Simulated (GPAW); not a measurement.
# Near-edge structure at the C K edge of Ti3InC (Pm-3m), part 2 of 3

What does one-electron theory with a core hole give for the C K edge of Ti3InC (Pm-3m)?

GPAW 26.7.0; X-ray absorption from dipole matrix elements to empty bands, plane-wave PAW LDA.

So far. Step 2 (Ground state of the crystal): The mesh shows no gap, so the system is treated as a metal and the core electron is put at the Fermi level (neutral cell). Step 3 (Spectrum without a core hole, C atom 5): Main maxima below 24 eV (height): 0.7 eV (0.93), 3.7 eV (2.12), 8.8 eV (1.49), 14.0 eV (1.43) and 20.1 eV (0.62). A K edge sees empty p states; the first features are C p mixed into the empty d states of the Ti neighbours, and the broad ones above probably into the cations' higher empty bands.

## 5. Spectrum with XCH, C atom 5

The holes are 7.3 Å apart. In GPAW the data set carries the hole's charge, so charge=0 means a charged cell and charge=-1 a neutral one. The excited electron is kept in the cell, where it fills the lowest empty states and screens the hole. After the field has converged, empty bands are computed with the density fixed and the dipole matrix elements are summed.

xas.py

```python
import numpy as np
from ase import Atoms
from ase.parallel import parprint, paropen
from gpaw import GPAW, PW, FermiDirac, Mixer, MixerDif, setup_paths
from gpaw.test import gen
setup_paths.insert(0, '.')
gen('C', name='fch1s', xcname='LDA', corehole=(1, 0, 1), write_xml=True)
from gpaw.mpi import world
world.barrier()

atoms = Atoms('In4Ti12C4',
    cell=[[4.23556108, 4.23556108, 4.23556108],
     [-4.23556108, 4.23556108, -4.23556108],
     [-4.23556108, 4.23556108, 4.23556108]],
    scaled_positions=[[0, 0, 0],
     [0.5, 0.5, 0],
     [0, 0.5, 0.5],
     [0.5, 0, 0.5],
     [0.25, 0, 0.25],
     [0.75, 0.5, 0.25],
     [0.25, 0.5, 0.75],
     [0.75, 0, 0.75],
     [0.25, 0.75, 0],
     [0.75, 0.25, 0],
     [0.25, 0.25, 0.5],
     [0.75, 0.75, 0.5],
     [0.5, 0.25, 0.75],
     [0, 0.75, 0.75],
     [0.5, 0.75, 0.25],
     [0, 0.25, 0.25],
     [0.5, 0, 0],
     [0, 0.5, 0],
     [0.5, 0.5, 0.5],
     [0, 0, 0.5]],
    pbc=True)
atoms.calc = calc = GPAW(legacy_gpaw=True, mode=PW(430), xc='LDA', setups={16: 'fch1s'},
    kpts={'size': (4, 4, 4), 'gamma': True}, occupations=FermiDirac(0.1),
    charge=-1, mixer=Mixer(0.1, 5, 50), maxiter=150,
    convergence={'density': 0.0001}, txt='scf.txt')
energy = atoms.get_potential_energy() + calc.get_reference_energy()
ef = calc.get_fermi_level()
out = dict(energy=energy, fermi=ef, forces=atoms.get_forces().tolist())
parprint(f'all-electron energy {energy:.4f} eV, Fermi level {ef:.4f} eV')
ev = np.array([[calc.get_eigenvalues(k, s) for k in range(len(calc.get_ibz_k_points()))] for s in range(calc.get_number_of_spins())])
out['homo'], out['lumo'], out['counts'] = ev[ev < ef].max(), ev[ev > ef].min(), sorted(set((ev < ef).sum((0, 2)).tolist()))
out['filled'] = (ev[:, 0] < ef).sum(1).tolist()

from ase.units import Ha
from gpaw.xas import dipole_matrix_elements
nb = int(calc.get_number_of_electrons() / 2) + 243
top, nb = nb, nb + 8 + nb // 12
nscf = calc.fixed_density(kpts={'size': (5, 5, 5), 'gamma': True}, nbands=nb,
    convergence={'bands': top, 'eigenstates': 1e-5}, maxiter=60, txt='nscf.txt')
cell = atoms.cell.array
ops = [cell.T @ U.T @ np.linalg.inv(cell.T) for U in nscf.wfs.kd.symmetry.op_scc]
E = np.arange(-6, 34, 0.1)
fwhm = np.interp(E, [4, 25], [0.9, 3.5])
Y, X, zero, highest = 0, 0, 1e9, 1e9
for spin in range(nscf.get_number_of_spins()):
    wfs = nscf.wfs
    A = dipole_matrix_elements(wfs.setups[16])
    eps = np.zeros((wfs.kd.nibzkpts, nb))
    d = np.zeros((3, A.shape[1], wfs.kd.nibzkpts, nb), complex)
    for kpt in wfs.kpt_u:
        if kpt.s == spin and 16 in kpt.P_ani:
            eps[kpt.k] = kpt.eps_n * Ha
            d[:, :, kpt.k] = (kpt.weight * wfs.nspins / 2) ** 0.5 * np.inner(A, kpt.P_ani[16])
    world.sum(eps)
    world.sum(d)
    T = np.einsum('amkn,bmkn->abkn', d, d.conj()).real
    T = sum(np.einsum('ai,ijkn,bj->abkn', R, T, R) for R in ops) / len(ops)
    empty = eps > ef
    zero, highest = min(zero, eps[empty].min()), min(highest, eps[:, top - 1].min())
    lines = [(eps, T, empty)] if spin == 0 else lines + [(eps, T, empty)]
for eps, T, empty in lines:
    f = np.einsum('aakn->akn', T).reshape(3, -1)
    x = eps.ravel() - zero
    w = np.interp(x, E, fwhm) / 2.35482
    g = np.exp(-0.5 * ((E[:, None] - x) / w) ** 2) / (w * (2 * np.pi) ** 0.5)
    Y = Y + (f * empty.ravel()) @ g.T
    X = X + (f * ~empty.ravel()) @ g.T
out.update(E=E.round(2).tolist(), xas=Y.tolist(), xes=X.tolist(), zero=zero, valid=highest - zero, nk=len(eps), nb=nb)
for i in range(0, len(E), 10):
    parprint(f'{E[i]:7.2f}', *(f'{v:10.3e}' for v in Y[:, i]))
import json
with paropen('out.json', 'w') as f:
    json.dump(out, f)
```

The run is started by

```bash
OMP_NUM_THREADS=1 mpirun -n 4 gpaw python xas.py
```

Numbers of over 12 decimals in the logs are rounded to 6 here.

The program printed:

```text
Input parameters:
  charge: -1
  convergence: {density: 0.0001}
  kpts: {gamma: True,
         size: (4, 4, 4)}
  maxiter: 150
  mixer: {backend: pulay,
          beta: 0.1,
          method: separate,
          nmaxold: 5,
          weight: 50}
  mode: {ecut: 430.0,
         name: pw}
  occupations: {fixmagmom: False,
                name: fermi-dirac,
                width: 0.1}
  setups: {16: fch1s}

Initialize ...

[... PAW data sets ...]

Reference energy: -921198.269550  # eV

Spin-paired calculation

[... convergence settings ...]
Symmetries present (total): 12
  [... symmetry matrices ...]

64 k-points: 4 x 4 x 4 Monkhorst-Pack grid + [1/8,1/8,1/8]
13 k-points in the irreducible part of the Brillouin zone
       k-points in crystal coordinates                weights
   0:     0.00000000    0.00000000    0.00000000          1/64
   1:     0.00000000    0.25000000    0.25000000          6/64
   2:     0.00000000    0.50000000    0.25000000          6/64
   3:     0.00000000    0.50000000    0.50000000          3/64
   4:     0.25000000    0.00000000    0.25000000          6/64
   5:     0.25000000    0.25000000   -0.25000000          2/64
   6:     0.25000000    0.25000000    0.25000000          6/64
   7:     0.25000000    0.50000000    0.00000000         12/64
   8:     0.25000000    0.50000000    0.50000000          6/64
   9:     0.50000000    0.25000000    0.00000000          6/64
          ...
  12:     0.50000000    0.50000000    0.50000000          1/64

Wave functions: Plane wave expansion
  Cutoff energy: 430.000 eV
  Number of coefficients (min, max): 6099, 6200
  Pulay-stress correction: 0.000000 eV/Ang^3 (de/decut=0.000000)
  Using FFTW library
  Wavefunction extrapolation:
    Improved wavefunction reuse through dual PAW basis

Occupation numbers: Fermi-Dirac:
  width: 0.1000  # eV

Eigensolver
   Davidson(niter=2)

Densities:
  Coarse grid: 36*36*36 grid
  Fine grid: 72*72*72 grid
  Total Charge: 0.000000

Density mixing:
  Method: separate
  Backend: pulay
  Linear mixing parameter: 0.1
  old densities: 5
  Width of damping distribution: 1.1
  Damping of long wavelength oscillations: 50

[... Hamiltonian set-up ...]
Number of atoms: 20
Number of atomic orbitals: 208
Number of bands in calculation: 132
Number of valence electrons: 213
Bands to converge: occupied

... initialized

Initializing position-dependent things.

Density initialized from atomic densities
Creating initial wave functions:
  132 bands from LCAO basis set

                           Ti

                      Ti
                       Ti In
                 Ti   C    Ti
                     Ti        Ti

           Ti      C  TiTi    C
               In         In
                   Ti

                     TiIn
                   C

Atomic positions and initial magnetic moments

Positions:
   0 In     0.000000    0.000000    0.000000    ( 0.0000,  0.0000,  0.0000)
   1 In     0.000000    4.235561    0.000000    ( 0.0000,  0.0000,  0.0000)
   2 In    -4.235561    4.235561    0.000000    ( 0.0000,  0.0000,  0.0000)
   3 In     0.000000    4.235561    4.235561    ( 0.0000,  0.0000,  0.0000)
   4 Ti     0.000000    2.117781    2.117781    ( 0.0000,  0.0000,  0.0000)
   5 Ti     0.000000    6.353342    2.117781    ( 0.0000,  0.0000,  0.0000)
   6 Ti    -4.235561    6.353342    2.117781    ( 0.0000,  0.0000,  0.0000)
[...]
17 C     -2.117781    2.117781   -2.117781    ( 0.0000,  0.0000,  0.0000)
  18 C     -2.117781    6.353342    2.117781    ( 0.0000,  0.0000,  0.0000)
  19 C     -2.117781    2.117781    2.117781    ( 0.0000,  0.0000,  0.0000)

Unit cell:
           periodic     x           y           z      points  spacing
  1. axis:    yes    4.235561    4.235561    4.235561    36     0.1664
  2. axis:    yes   -4.235561    4.235561   -4.235561    36     0.1664
  3. axis:    yes   -4.235561    4.235561    4.235561    36     0.1664

  Lengths:   7.336207   7.336207   7.336207
  Angles:   70.528779  70.528779 109.471221

Effective grid spacing dv^(1/3) = 0.1868

iter:   1  -208.049656
iter:   2  -184.445970   -0.18  -1.09
iter:   3  -175.272252   -0.37  -1.29
iter:   4  -171.553659   -0.19  -1.43
iter:   5  -172.363954   -1.15  -1.66
iter:   6  -172.044306   -1.95  -1.67
iter:   7  -171.764335   -1.91  -1.77
iter:   8  -171.579361   -1.57  -1.98
iter:   9  -171.585783   -2.48  -2.52
iter:  10  -171.752280   -1.76  -2.56
iter:  11  -171.572310   -1.90  -2.31
iter:  12  -171.573902   -2.80  -2.85
iter:  13  -171.573147c  -3.55  -2.96
iter:  14  -171.569177c  -3.33  -3.01
iter:  15  -171.568957c  -4.19  -3.39
iter:  16  -171.569043c  -4.72  -3.52
iter:  17  -171.569038c  -5.23  -3.65
iter:  18  -171.569015c  -4.70  -3.73
iter:  19  -171.568986c  -5.69  -3.95
iter:  20  -171.568976c  -5.38  -4.02c
iter:  21  -171.568989c  -5.68  -4.20c
iter:  22  -171.568979c  -5.67  -4.31c
iter:  23  -171.568978c  -6.51  -4.28c
iter:  24  -171.568980c  -6.06  -4.50c
iter:  25  -171.568978c  -6.82  -4.85c
iter:  26  -171.568972c  -6.46  -4.87c
iter:  27  -171.568972c  -7.14  -4.71c
iter:  28  -171.568975c  -6.83  -5.08c
iter:  29  -171.568974c  -7.53c -5.26c

Converged after 29 iterations.

Dipole moment: (-0.000000, -0.000000, -0.000000) |e|*Ang

Energy contributions relative to reference atoms: (reference = -921198.269550)

Kinetic:       +140.153140
Potential:     -142.135351
External:        +0.000000
XC:            -170.235712
Entropy (-ST):   -0.522270
Local:           +0.910084
SIC:             +0.000000
--------------------------
Free energy:   -171.830109
Extrapolated:  -171.568974

Showing only first 2 kpts
 Kpt  Band  Eigenvalues  Occupancy
  0   104      9.28136    0.42034
  0   105      9.31008    0.33286
  0   106      9.31008    0.33286
  0   107      9.31008    0.33286

  1   104      9.13706    1.05946
  1   105      9.14147    1.03749
  1   106      9.20784    0.71385
[...]
Fermi level: 9.14897

No gap
No difference between direct/indirect transitions

Forces in eV/Ang:
  0 In   -0.00000    0.00000    0.00000
  1 In   -0.00000    0.00000   -0.00000
  2 In    0.00000    0.00000    0.00000
  3 In    0.00000   -0.00000    0.00000
  4 Ti    0.13337   -0.00000   -0.00000
  5 Ti    0.00000    0.00000   -0.00000
  6 Ti   -0.00000   -0.00000    0.00000
[...]
17 C    -0.00000    0.00000   -0.00000
 18 C     0.00000    0.00000    0.00000
 19 C     0.00000    0.00000    0.00000
Scalar-relativistic atomic LDA calculation for C (Carbon, Z=6)
Core hole in 1s state (1s occupation: 1.0)
300 radial gridpoints.
|------------------------------------------------|
|------------------------------------------------|
[... the atom generator's iteration count ...]

Energy contributions:
-------------------------
Kinetic:      +26.191319
XC:            -3.250568
Potential:    -49.301465
-------------------------
Total:        -26.360713

state      eigenvalue         ekin         rmax
-----------------------------------------------
1s^1.0 :   -12.242791    17.075241        0.169
2s^2.0 :    -1.088966     2.357774        1.067
2p^2.0 :    -0.788324     2.200265        0.916
-----------------------------------------------
(units: Bohr and Hartree)

Generating PAW setup
Kinetic energy of the core from tauc = 17.083225
Cutoffs:
rc(s)=1.200
rc(p)=1.200
rc(d)=1.200
rc(vbar)=1.080
rc(comp)=1.200
rc(nct)=1.200

Kinetic energy of the core states: 17.075241
Charge: 1.0
Core electrons: 1.0
Valence electrons: 4.0
Pseudo-core charge: 0.009839
Shape function alpha=6.944
Pseudo-electron charge 3.948111
state    eigenvalue         norm
--------------------------------
2s(2) :    -1.088966     1.079442
*s    :    -0.088966
2p(2) :    -0.788324     0.889693
*p    :     0.211676
*d    :     0.000000
--------------------------------

Diagonalizing with gridspacing h=0.050

state   all-electron     PAW
-------------------------------
2s:      -1.088966    -1.089850
2p:      -0.788324    -0.789871
*d:                   -0.068511
*f:                   -0.014334
-------------------------------
all-electron energy -921369.8385 eV, Fermi level 9.1490 eV
[...]
31.00  1.600e-04  1.600e-04  1.600e-04
  32.00  1.467e-04  1.467e-04  1.467e-04
  33.00  1.422e-04  1.422e-04  1.422e-04
```

The job ended after 14 min (4 MPI ranks of Arm Neoverse V1, shared host; peak memory 0.81 GiB).

The C K spectrum, C atom 5, excited-electron core hole (neutral cell) (energy from the lowest empty level; intensity scaled to a mean of 1 over the first 20 eV):

```csv
E (eV),intensity
-2.0,0.00
-0.5,0.07
1.0,0.81
2.5,2.47
4.0,1.75
5.5,1.00
7.0,1.27
8.5,1.17
10.0,0.62
11.5,0.92
13.0,1.23
14.5,0.82
16.0,0.47
17.5,0.46
19.0,0.57
20.5,0.59
22.0,0.59
23.5,0.75
25.0,0.80
26.5,0.69
28.0,0.66
29.5,0.71
31.0,0.67
```

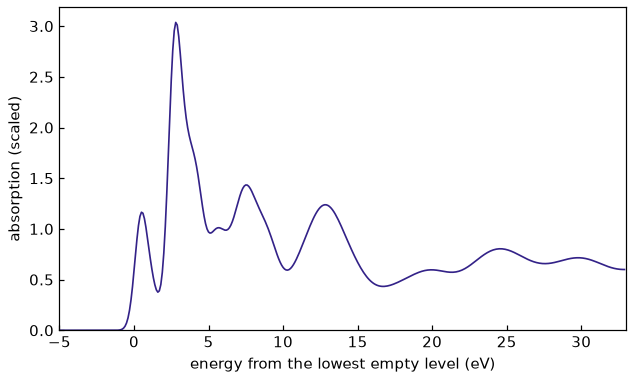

The C K edge, C atom 5, excited-electron core hole (neutral cell): main maxima at 2.8, 7.5 and 12.8 eV.

Main maxima below 24 eV (height): 0.5 eV (1.16), 2.8 eV (3.04), 7.5 eV (1.43) and 12.8 eV (1.24). 

The total-energy difference is 285.48 eV. One term is added: -6.67 eV, since the hole is spin-paired here and a spin-polarised one costs that much less in the free atom (computed apart). The photon energy is then 278.81 eV. The functional leaves an error in such absolute values: in the free atom LDA prices this hole 2.9 eV below PBE (computed apart), and PBE is itself good to a few eV.

## 6. Spectrum with FCH, C atom 5

The holes are 7.3 Å apart. In GPAW the data set carries the hole's charge, so charge=0 means a charged cell and charge=-1 a neutral one. The excited electron is left out and a uniform background balances the charge. After the field has converged, empty bands are computed with the density fixed and the dipole matrix elements are summed.

Changed against the first core-hole run: core hole to FCH.

Changes to xas.py since step 5:

```diff
@@ -37,3 +37,3 @@
     kpts={'size': (4, 4, 4), 'gamma': True}, occupations=FermiDirac(0.1),
-    charge=-1, mixer=Mixer(0.1, 5, 50), maxiter=150,
+    charge=0, mixer=Mixer(0.1, 5, 50), maxiter=150,
     convergence={'density': 0.0001}, txt='scf.txt')
```

The program printed:

```text
Input parameters:
  convergence: {density: 0.0001}
  kpts: {gamma: True,
         size: (4, 4, 4)}
  maxiter: 150
  mixer: {backend: pulay,
          beta: 0.1,
          method: separate,
          nmaxold: 5,
          weight: 50}
  mode: {ecut: 430.0,
         name: pw}
  occupations: {fixmagmom: False,
                name: fermi-dirac,
                width: 0.1}
  setups: {16: fch1s}

Initialize ...

[...]
*p    :     0.211676
*d    :     0.000000
--------------------------------

Diagonalizing with gridspacing h=0.050

state   all-electron     PAW
-------------------------------
2s:      -1.088966    -1.089850
2p:      -0.788324    -0.789871
*d:                   -0.068511
*f:                   -0.014334
-------------------------------
all-electron energy -921378.9443 eV, Fermi level 9.0418 eV
[...]
32.00  1.484e-04  1.484e-04  1.484e-04
  33.00  1.422e-04  1.422e-04  1.422e-04
[key lines of the parts left out:]
Converged after 28 iterations.
Dipole moment: (-0.000000, -0.000000, -0.000000) |e|*Ang
Free energy:   -180.925594
Fermi level: 9.04179
```

Run time: 13 min. Hardware: 4 MPI ranks; peak memory 0.81 GiB.

```csv
E (eV),first run,this run
-2.0,0.00,0.00
-1.0,0.00,0.00
0.0,0.58,0.49
1.0,0.81,0.85
2.0,0.76,0.65
3.0,2.90,3.01
4.0,1.75,1.76
5.0,0.97,0.99
6.0,0.99,1.00
7.0,1.27,1.21
8.0,1.34,1.37
9.0,1.00,1.03
10.0,0.62,0.63
11.0,0.74,0.69
12.0,1.09,1.05
13.0,1.23,1.23
14.0,0.99,1.03
15.0,0.67,0.71
16.0,0.47,0.49
17.0,0.44,0.43
18.0,0.49,0.49
19.0,0.57,0.56
20.0,0.60,0.59
21.0,0.58,0.58
22.0,0.59,0.58
23.0,0.69,0.68
24.0,0.79,0.78
25.0,0.80,0.80
26.0,0.73,0.74
27.0,0.67,0.67
28.0,0.66,0.66
29.0,0.70,0.69
30.0,0.71,0.72
31.0,0.67,0.68
32.0,0.62,0.62
```

The scaled spectrum changes by 4 % r.m.s. The highest intensity below 16 eV goes from 2.8 eV (3.04) to 2.9 eV (3.09).

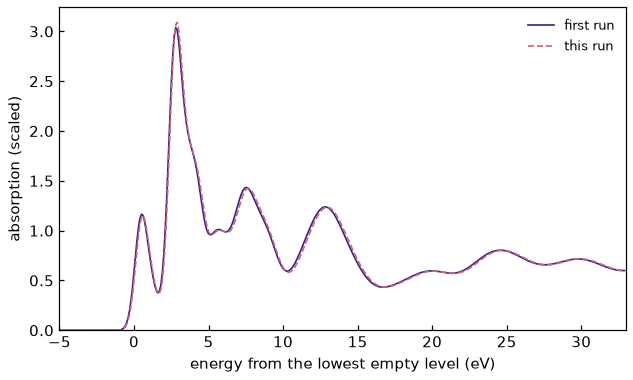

The effect of the change (core hole to FCH).

The photon energy of the zero moves by -0.05 eV.

## 7. Reference energy of the cell

The cell and mesh change for the next run, so it gets a reference energy of its own.

scf.py

```python
import numpy as np
from ase import Atoms
from ase.parallel import parprint, paropen
from gpaw import GPAW, PW, FermiDirac, Mixer, MixerDif, setup_paths
from gpaw.test import gen
setup_paths.insert(0, '.')
gen('C', name='nch1s', xcname='LDA', corehole=(1, 0, 0), write_xml=True)
from gpaw.mpi import world
world.barrier()

atoms = Atoms('InTi3C',
    cell=[[4.23556108, 0, 0],
     [0, 4.23556108, 0],
     [0, 0, 4.23556108]],
    scaled_positions=[[0, 0, 0],
     [0, 0.5, 0.5],
     [0.5, 0, 0.5],
     [0.5, 0.5, 0],
     [0.5, 0.5, 0.5]],
    pbc=True)
atoms.calc = calc = GPAW(legacy_gpaw=True, mode=PW(430), xc='LDA', setups={4: 'nch1s'},
    kpts={'size': (6, 6, 6), 'gamma': True}, occupations=FermiDirac(0.1),
    charge=0, mixer=Mixer(0.1, 5, 50), maxiter=150,
    convergence={'density': 0.0001}, txt='scf.txt')
energy = atoms.get_potential_energy() + calc.get_reference_energy()
ef = calc.get_fermi_level()
out = dict(energy=energy, fermi=ef, forces=atoms.get_forces().tolist())
parprint(f'all-electron energy {energy:.4f} eV, Fermi level {ef:.4f} eV')
ev = np.array([[calc.get_eigenvalues(k, s) for k in range(len(calc.get_ibz_k_points()))] for s in range(calc.get_number_of_spins())])
out['homo'], out['lumo'], out['counts'] = ev[ev < ef].max(), ev[ev > ef].min(), sorted(set((ev < ef).sum((0, 2)).tolist()))
out['filled'] = (ev[:, 0] < ef).sum(1).tolist()
import json
with paropen('out.json', 'w') as f:
    json.dump(out, f)
```

The run is started by

```bash
OMP_NUM_THREADS=1 mpirun -n 4 gpaw python scf.py
```

The program printed:

```text
Input parameters:
  convergence: {density: 0.0001}
  kpts: {gamma: True,
         size: (6, 6, 6)}
  maxiter: 150
  mixer: {backend: pulay,
          beta: 0.1,
          method: separate,
          nmaxold: 5,
          weight: 50}
  mode: {ecut: 430.0,
         name: pw}
  occupations: {fixmagmom: False,
                name: fermi-dirac,
                width: 0.1}
  setups: {4: nch1s}

Initialize ...

[...]
2s(2) :    -0.501207     1.045313
*s    :     0.498793
2p(2) :    -0.198967     0.954320
*p    :     0.801033
*d    :     0.000000
--------------------------------

Diagonalizing with gridspacing h=0.050

state   all-electron     PAW
-------------------------------
2s:      -0.501207    -0.501829
2p:      -0.198967    -0.199729
*d:                    0.045938
*f:                    0.074849
-------------------------------
all-electron energy -230413.8303 eV, Fermi level 9.0745 eV
[key lines of the parts left out:]
Converged after 21 iterations.
Dipole moment: (-0.000000, -0.000000, -0.000000) |e|*Ang
Free energy:    -38.950288
Fermi level: 9.07446
```

It took 13 s on 4 MPI ranks; peak memory 0.19 GiB; 50 s of CPU time.

(Continued in part 3 of 3.)

[Banner, clock and machine lines of the logs are left out without a mark of their own.]

[Logs are printed without paths, hosts, clocks, repeated set-up lines and the standing remarks that a program may print on its own settings, such as how far it seeks lower states.]

[Hosts, paths, dates, database ids (printed as entryN), source tags and the programs' standing remarks are cut or masked in the printed files.]

[Lists of maxima count a maximum above −3 eV only where it reaches 4 % of the highest in the window and stands out from its surroundings by 2 % of it (1.5 % where it reaches 55 %); shoulders and weaker maxima are passed over, and of the rest the first, up to two pre-edge ones and the few strongest are named.]
